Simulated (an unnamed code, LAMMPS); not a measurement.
# Gap against volume in amorphous TiO2 at 3.34 g/cm^3 (84 atoms)

Density of this cell: 3.07 g/cm³. The cell holds 84 atoms: 28 Ti and 56 O. Its edges and angles: a = 11.029 Å, b = 10.395 Å, c = 10.553 Å, α = 89.1°, β = 91.9°, γ = 89.1°. The starting structure: 84 atoms (28 Ti, 56 O) placed at random at 3.34 g/cm³, melted at 5000 K for 10 ps at fixed volume with the Morse and Coulomb pair potential with partial charges (Pedone, Malavasi, Menziani, Cormack and Segre, J. Phys. Chem. B 110, 11780 (2006)). Quenched from 5000 K to 300 K at 50 K/ps and fixed volume, held 5 ps, then minimised at fixed cell.

Calculated with the unnamed code: Kohn-Sham DFT, PBE, PAW (set soft_2), plane waves; cutoff 420 eV, Γ point, fixed occupations. The relaxed cell was scaled evenly and the atoms were relaxed at each volume. The gap is that between the highest filled and the lowest empty Kohn-Sham level on the run's k-points.

```
volume (Å³/atom)  gap (eV)
          12.953               2.838
          13.529               2.856
          13.961                   ?
          14.393               2.907
          14.824               2.965
          15.256               2.965
```

**Question.** Fit a straight line in ln V to the rows given and interpolate to the withheld row.

Worked fit:

A volume deformation potential makes the spacing linear in u = ln(V/V0), with V0 = 14.393 Å³ the relaxed volume; v is the spacing.

```
u = ln(V/V0)  v (eV)
   -0.105360  2.8377
  -0.0618762  2.8564
           0  2.9066
   0.0295589  2.9652
   0.0582681  2.9646
```

With n = 5: mean u = -0.0158819, mean v = 2.9061, Σ(u − ū)² = 0.017937, Σ(u − ū)(v − v̄) = 0.015438. Slope b = 0.015438 / 0.017937 = 0.86064; intercept a = v̄ − b ū = 2.9198.

At the withheld volume u = -0.03046, and v = a + b u.

Prediction at 13.961: 2.894 eV. The run gave 2.867 eV, so the fit is high by 0.027 eV (0.93 % of the value).

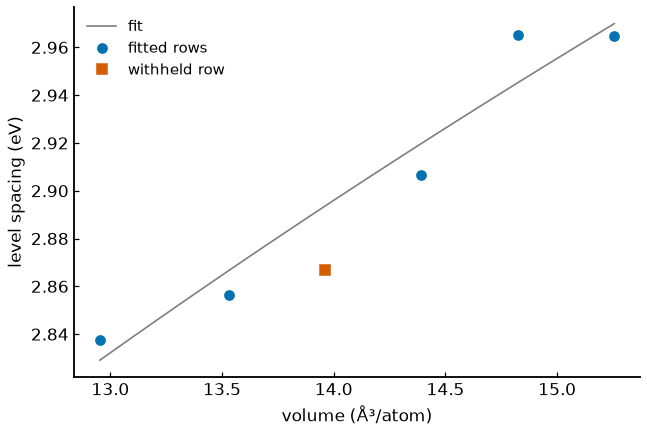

The fit, the rows that it rests on and the withheld row.

The rows follow a line only loosely (correlation 0.95 in size over all rows, under the 0.97 asked here), so the slope of +0.86 eV is a mean trend and no deformation potential. Among the rows given, the largest miss of the fit is at 14.824, by 0.020 eV (16 % of the range of the table).

Limits: The table spans 16 % in volume, wide for a linear law. Semilocal functionals tend to put gaps under measured ones. Only the Γ point is sampled. Atoms move by up to 0.7 Å in these relaxations, so the structure changes along the series. Defect or tail levels can set the spacing of a disordered cell.

Wall times in the study that this comes from, which may hold more runs than are used here (unnamed code, PBE, TiO2, 84 atoms, k-mesh 1×1×1, cutoff 420 eV), all on 4 threads of Intel Xeon Platinum 8488C (Sapphire Rapids), shared host:

| run | runs | wall time |
| --- | --- | --- |
| SCF and DOS | 1 | 14 s |
| relaxation of atoms | 5 | 64 s to 2.1 min each |

[Logs are printed without paths, hosts, clocks, repeated set-up lines and the standing remarks that a program may print on its own settings, such as how far it seeks lower states.]

[Hosts, paths, dates, database ids (printed as entryN), source tags and the programs' standing remarks are cut or masked in the printed files.]
